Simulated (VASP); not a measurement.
# Which axis? Three views of CePd₂P₂

CePd₂P₂, tetragonal, space group I4/mmm (No. 139), a = 4.039 Å and c = 10.028 Å. The picture shows the structure after relaxing cell and atoms with PBEsol in VASP.

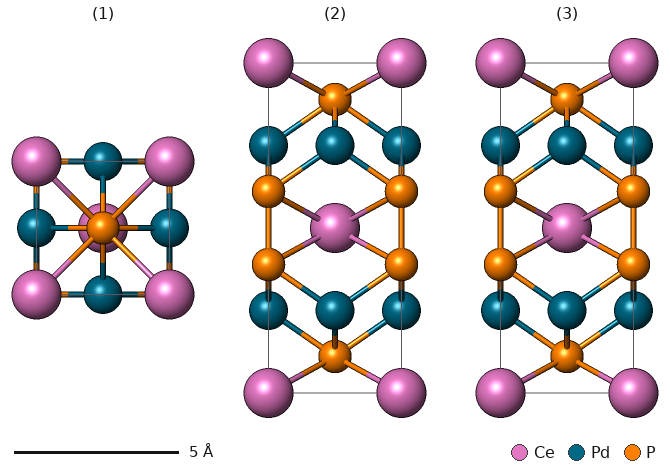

**Which panel looks down c?** Panel (1). Down c the outline of a tetragonal cell is a square, 4.04 Å on a side. The other two show rectangles of 4.04 by 10.03 Å.

Atoms that lie behind one another merge in such a view: the 27 balls drawn show at 17 places down a, 17 places down b and 9 places down c.

The run (VASP, cell relaxation, PBEsol, spin-polarised, CeP2Pd2, 5 atoms, k-mesh 8×8×8, cutoff 450 eV) took 4.1 min on 8 MPI ranks of AMD EPYC 9R45 (Zen 5), shared host.
